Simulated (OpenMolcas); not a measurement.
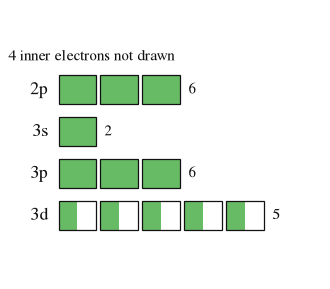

The outer shells of the leading configuration of the lowest level: a box for each of the 2l + 1 orbitals, shaded by the share of the shell that is filled, with the electron count at the right.

Mn²⁺: multiconfigurational calculation (part 1 of 2)

- system: Mn²⁺, among 6 point charges of −1.3 e at 1.77 Å, octahedron (Oh), whose field is part of the energies.
- method: state-averaged CASSCF, active space 5 electrons in the shell 3d, basis ANO-RCC-VDZP, DKH2 scalar Hamiltonian, spin-orbit coupling by RASSI with atomic mean-field integrals (OpenMolcas)

### Input
```
&GATEWAY
Coord
1

Mn 0.0 0.0 0.0
Basis=ANO-RCC-VDZP
Group=XYZ
NoMove
AngMom=0.0 0.0 0.0
AMFI
XField
3 Angstrom 0
1.770000 0.000000 0.000000 -1.300000
0.000000 1.770000 0.000000 -1.300000
0.000000 0.000000 1.770000 -1.300000
&SEWARD
&RASSCF
FileOrb=start.orb
Symmetry=1
Spin=6
nActEl=5 0 0
Inactive=3 6
Ras2=5 0
CIRoot=1 1 1
SDav=1
CIMx=300
Iter=120 100
PrWF=0.3
OrbListing=Nothing
MaxOrb=0
>>> COPY $Project.JobIph JOB001
&RASSCF
FileOrb=start.orb
Symmetry=1
Spin=4
nActEl=5 0 0
Inactive=3 6
Ras2=5 0
CIRoot=24 24 1
SDav=24
CIMx=300
Iter=120 100
PrWF=0.3
OrbListing=Nothing
MaxOrb=0
>>> COPY $Project.JobIph JOB002
&RASSCF
FileOrb=start.orb
Symmetry=1
Spin=2
nActEl=5 0 0
Inactive=3 6
Ras2=5 0
CIRoot=75 75 1
SDav=75
CIMx=300
Iter=120 100
PrWF=0.3
OrbListing=Nothing
MaxOrb=0
>>> COPY $Project.JobIph JOB003
&RASSI
NrOfJobIphs=3 1 24 75
1
1 2 3 4 5 6 7 8 9 10 11 12 13 14 15 16 17 18 19 20 21 22 23 24
1 2 3 4 5 6 7 8 9 10 11 12 13 14 15 16 17 18 19 20 21 22 23 24 25 26 27
28 29 30 31 32 33 34 35 36 37 38 39 40 41 42 43 44 45 46 47 48 49 50 51
52 53 54 55 56 57 58 59 60 61 62 63 64 65 66 67 68 69 70 71 72 73 74 75
IphNames
JOB001
JOB002
JOB003
EJob
SpinOrbit
DIPRint=1.0
SOCoupling=1000.0
Subsets=2
Property=9
'ANGMOM' 1 'ANGMOM' 2 'ANGMOM' 3 'MLTPL  1' 1 'MLTPL  1' 2 'MLTPL  1' 3
'AMFI' 1 'AMFI' 2 'AMFI' 3
SOProperty=3
'ANGMOM' 1 'ANGMOM' 2 'ANGMOM' 3
```

The file start.orb holds starting orbitals from an earlier step. A driver script formed the levels outside the program, from RASSI's spin-orbit matrix and the active-space energies, averaged over the components of each term or state.

Launched with:
```bash
OMP_NUM_THREADS=1 MOLCAS_MEM=1689 MOLCAS_PROJECT=a pymolcas a.inp > a.log  # once for each step of the input, in one work folder
```

### Output (extracts)
```
--- SEWARD ---
Basis set label: MN.ANO-RCC...5S4P2D1F.

      Electronic valence basis set:
      ------------------
      Associated Effective Charge  25.000000 au
      Associated Actual Charge     25.000000 au
      Nuclear Model: Point charge

      Shell  nPrim  nBasis  Cartesian Spherical Contaminant
         s      21       5        X
         p      15       4        X
         d      10       2                 X
         f       6       1                 X
                  Relativistic Douglas-Kroll-Hess integrals:
                    - DKH order of Hamiltonian: 2
                    - DKH order of Properties : 0
                  Atomic mean-field integrals
--- RASSCF ---
Wave function specifications:
      -----------------------------

      Number of closed shell electrons          18
      Number of electrons in active shells       5
      Max number of holes in RAS1 space          0
      Max nr of electrons in RAS3 space          0
      Number of inactive orbitals                9
      Number of active orbitals                  5
      Number of secondary orbitals              20
      Spin quantum number                      2.5
      State symmetry                             1
Orbital specifications:
      -----------------------

      Symmetry species                           1   2
                                                ag  au
      Frozen orbitals                            0   0
      Inactive orbitals                          3   6
      Active orbitals                            5   0
      RAS1 orbitals                              0   0
      RAS2 orbitals                              5   0
      RAS3 orbitals                              0   0
      Secondary orbitals                         7  13
      Deleted orbitals                           0   0
      Number of basis functions                 15  19
      Number of CSFs                             1
      Number of root(s) required                 1
      Iter CI   SX   CI       RASSCF       Energy    max ROT     max BLB   max BLB  Level Ln srch  Step   QN
          iter iter root      energy       change     param      element    value   shift minimum  type update
 Nr of preliminary CI iterations:   1
      Total energies have been shifted. Add                -1000.00 au
        1   1    5    1  -161.25775893    0.00E+00  -7.06E-02    8  15 1  1.19E-01*  0.42   0.00    SX    NO
        2   1    6    1  -161.27593444   -1.82E-02*  2.14E-02    4  10 2  8.30E-02*  0.52   0.00    SX    NO
        3   1    5    1  -161.27919232   -3.26E-03* -1.19E-02    5  11 2 -2.33E-02*  0.48   0.00    SX    NO
        4   1    5    1  -161.27974055   -5.48E-04*  4.27E-03    6  12 2  1.29E-02*  0.50   0.00    SX    NO
        5   1    5    1  -161.27984276   -1.02E-04* -1.55E-03    6  12 2 -4.94E-03*  0.49   0.76    QN   YES
        6   1    4    1  -161.27986394   -2.12E-05* -6.38E-04    6  13 1  8.42E-04*  0.49   1.17    QN   YES
        7   1    4    1  -161.27986551   -1.57E-06*  1.45E-04    5  12 1 -1.63E-04*  0.49   1.24    QN   YES
        8   1    3    1  -161.27986562   -1.04E-07* -1.45E-05    4  11 1 -2.25E-05   0.49   1.06    QN   YES
        9   1    3    1  -161.27986562   -1.19E-09  -2.23E-06    5  11 2 -4.12E-06   0.49   1.15    QN   YES
      Convergence after  9 iterations
       10   1    3    1  -161.27986562   -5.09E-11  -2.23E-06    6  12 2 -1.54E-06   0.49   1.15    QN   YES
      Natural orbitals and occupation numbers for root  1
      sym 1:   1.000000   1.000000   1.000000   1.000000   1.000000
::    RASSCF root number  1 Total energy:  -1161.27986562
--- RASSCF ---
Wave function specifications:
      -----------------------------

      Number of closed shell electrons          18
      Number of electrons in active shells       5
      Max number of holes in RAS1 space          0
      Max nr of electrons in RAS3 space          0
      Number of inactive orbitals                9
      Number of active orbitals                  5
      Number of secondary orbitals              20
      Spin quantum number                      1.5
      State symmetry                             1
Orbital specifications:
      -----------------------

      Symmetry species                           1   2
                                                ag  au
      Frozen orbitals                            0   0
      Inactive orbitals                          3   6
      Active orbitals                            5   0
      RAS1 orbitals                              0   0
      RAS2 orbitals                              5   0
      RAS3 orbitals                              0   0
      Secondary orbitals                         7  13
      Deleted orbitals                           0   0
      Number of basis functions                 15  19
      Number of CSFs                            24
      Number of root(s) required                24
      Iter CI   SX   CI       RASSCF       Energy    max ROT     max BLB   max BLB  Level Ln srch  Step   QN
          iter iter root      energy       change     param      element    value   shift minimum  type update
 Nr of preliminary CI iterations:   1
      Total energies have been shifted. Add                -1000.00 au
        1   1    3    0  -161.09637762    0.00E+00  -1.47E-02    8  15 1 -2.45E-02*  0.48   0.00    SX    NO
        2   1    5    0  -161.09777211   -1.39E-03* -2.49E-03    6  10 2 -2.34E-02*  0.46   0.00    SX    NO
        3   1    5    0  -161.09795473   -1.83E-04*  2.31E-03    6  10 2  3.96E-03*  0.47   0.00    SX    NO
        4   1    5    0  -161.09798414   -2.94E-05* -6.90E-04    6  10 2 -3.72E-03*  0.46   0.00    SX    NO
        5   1    4    0  -161.09798942   -5.28E-06*  2.93E-04    6  10 2  1.14E-03*  0.46   0.71    QN   YES
        6   1    4    0  -161.09799069   -1.27E-06* -3.14E-05    6   7 2  7.90E-05   0.46   1.04    QN   YES
        7   1    3    0  -161.09799070   -1.58E-08*  8.12E-06    6  10 2 -3.01E-05   0.46   1.30    QN   YES
        8   1    3    0  -161.09799070   -1.09E-09   5.13E-07    6  13 1  9.86E-07   0.46   1.01    QN   YES
      Convergence after  8 iterations
        9   1    3    0  -161.09799070   -1.59E-12   5.13E-07    8  15 1  3.04E-07   0.46   1.01    QN   YES
      Natural orbitals and occupation numbers for root  1
      sym 1:   1.772202   1.014167   0.220688   0.867772   1.125171
      Natural orbitals and occupation numbers for root  2
      sym 1:   1.267965   1.638867   0.733773   1.005808   0.353586
      Natural orbitals and occupation numbers for root  3
      sym 1:   1.663769   1.235250   0.321717   1.013437   0.765827
::    RASSCF root number  1 Total energy:  -1161.15616346
::    RASSCF root number  2 Total energy:  -1161.15616346
::    RASSCF root number  3 Total energy:  -1161.15616346
::    RASSCF root number  4 Total energy:  -1161.14172184
::    RASSCF root number  5 Total energy:  -1161.14172184
::    RASSCF root number  6 Total energy:  -1161.14172184
::    RASSCF root number  7 Total energy:  -1161.13674048
::    RASSCF root number  8 Total energy:  -1161.13674048
::    RASSCF root number  9 Total energy:  -1161.13569900
::    RASSCF root number 10 Total energy:  -1161.10966254
::    RASSCF root number 11 Total energy:  -1161.10966254
::    RASSCF root number 12 Total energy:  -1161.10966254
::    RASSCF root number 13 Total energy:  -1161.09995673
::    RASSCF root number 14 Total energy:  -1161.09995673
::    RASSCF root number 15 Total energy:  -1161.09589041
::    RASSCF root number 16 Total energy:  -1161.09589041
::    RASSCF root number 17 Total energy:  -1161.09589041
::    RASSCF root number 18 Total energy:  -1161.04095048
::    RASSCF root number 19 Total energy:  -1161.04095048
::    RASSCF root number 20 Total energy:  -1161.04095048
::    RASSCF root number 21 Total energy:  -1161.03185778
::    RASSCF root number 22 Total energy:  -1161.02588650
::    RASSCF root number 23 Total energy:  -1161.02588650
::    RASSCF root number 24 Total energy:  -1161.02588650
--- RASSCF ---
Wave function specifications:
      -----------------------------

      Number of closed shell electrons          18
      Number of electrons in active shells       5
      Max number of holes in RAS1 space          0
      Max nr of electrons in RAS3 space          0
      Number of inactive orbitals                9
      Number of active orbitals                  5
      Number of secondary orbitals              20
      Spin quantum number                      0.5
      State symmetry                             1
Orbital specifications:
      -----------------------

      Symmetry species                           1   2
                                                ag  au
      Frozen orbitals                            0   0
      Inactive orbitals                          3   6
      Active orbitals                            5   0
      RAS1 orbitals                              0   0
      RAS2 orbitals                              5   0
      RAS3 orbitals                              0   0
      Secondary orbitals                         7  13
      Deleted orbitals                           0   0
      Number of basis functions                 15  19
      Number of CSFs                            75
      Number of root(s) required                75
      Iter CI   SX   CI       RASSCF       Energy    max ROT     max BLB   max BLB  Level Ln srch  Step   QN
          iter iter root      energy       change     param      element    value   shift minimum  type update
 Nr of preliminary CI iterations:   1
      Total energies have been shifted. Add                -1000.00 au
        1   1    4    0  -160.98982457    0.00E+00  -8.72E-03    6  13 1 -1.45E-02*  0.46   0.00    SX    NO
        2   1    5    0  -160.99030971   -4.85E-04*  1.30E-03    6  10 2 -1.42E-02*  0.44   0.00    SX    NO
        3   1    5    0  -160.99037625   -6.65E-05*  1.41E-03    6  10 2  2.79E-03*  0.45   0.00    SX    NO
        4   1    5    0  -160.99038785   -1.16E-05*  4.22E-04    6  10 2 -2.42E-03*  0.45   0.00    SX    NO
        5   1    4    0  -160.99039014   -2.29E-06* -1.85E-04    6  10 2  8.31E-04*  0.45   0.69    QN   YES
        6   1    4    0  -160.99039076   -6.20E-07* -1.72E-05    6   7 2  4.55E-05   0.45   1.02    QN   YES
        7   1    3    0  -160.99039077   -4.79E-09   4.85E-06    6  10 2 -1.70E-05   0.45   1.34    QN   YES
      Convergence after  7 iterations
        8   1    3    0  -160.99039077   -3.66E-10   4.85E-06    6   7 2  3.46E-07   0.45   1.34    QN   YES
      Natural orbitals and occupation numbers for root  1
      sym 1:   1.807138   1.802990   0.217037   1.075150   0.097685
      Natural orbitals and occupation numbers for root  2
      sym 1:   1.847195   1.833665   0.112471   1.033192   0.173476
      Natural orbitals and occupation numbers for root  3
      sym 1:   1.848561   1.833160   0.171430   1.032820   0.114028
::    RASSCF root number  1 Total energy:  -1161.10639877
::    RASSCF root number  2 Total energy:  -1161.10639877
::    RASSCF root number  3 Total energy:  -1161.10639877
::    RASSCF root number  4 Total energy:  -1161.09337545
::    RASSCF root number  5 Total energy:  -1161.09005807
::    RASSCF root number  6 Total energy:  -1161.09005807
::    RASSCF root number  7 Total energy:  -1161.09005807
::    RASSCF root number  8 Total energy:  -1161.08743075
::    RASSCF root number  9 Total energy:  -1161.08743075
::    RASSCF root number 10 Total energy:  -1161.08743075
::    RASSCF root number 11 Total energy:  -1161.08244590
::    RASSCF root number 12 Total energy:  -1161.08244590
::    RASSCF root number 13 Total energy:  -1161.07534196
::    RASSCF root number 14 Total energy:  -1161.06356634
::    RASSCF root number 15 Total energy:  -1161.06356634
::    RASSCF root number 16 Total energy:  -1161.06356634
::    RASSCF root number 17 Total energy:  -1161.06115395
::    RASSCF root number 18 Total energy:  -1161.06115395
::    RASSCF root number 19 Total energy:  -1161.05262004
::    RASSCF root number 20 Total energy:  -1161.05262004
::    RASSCF root number 21 Total energy:  -1161.05262004
::    RASSCF root number 22 Total energy:  -1161.03994275
::    RASSCF root number 23 Total energy:  -1161.03994275
::    RASSCF root number 24 Total energy:  -1161.03994275
::    RASSCF root number 25 Total energy:  -1161.03279036
::    RASSCF root number 26 Total energy:  -1161.03279036
::    RASSCF root number 27 Total energy:  -1161.03279036
::    RASSCF root number 28 Total energy:  -1161.03274881
::    RASSCF root number 29 Total energy:  -1161.02856591
::    RASSCF root number 30 Total energy:  -1161.02856591
```

(Continued in part 2.) Outcome of the run: converged.

The OpenMolcas run behind this took 43 s on one thread of Intel Xeon Platinum 8488C (Sapphire Rapids). The host was shared with other jobs, which can slow a run.
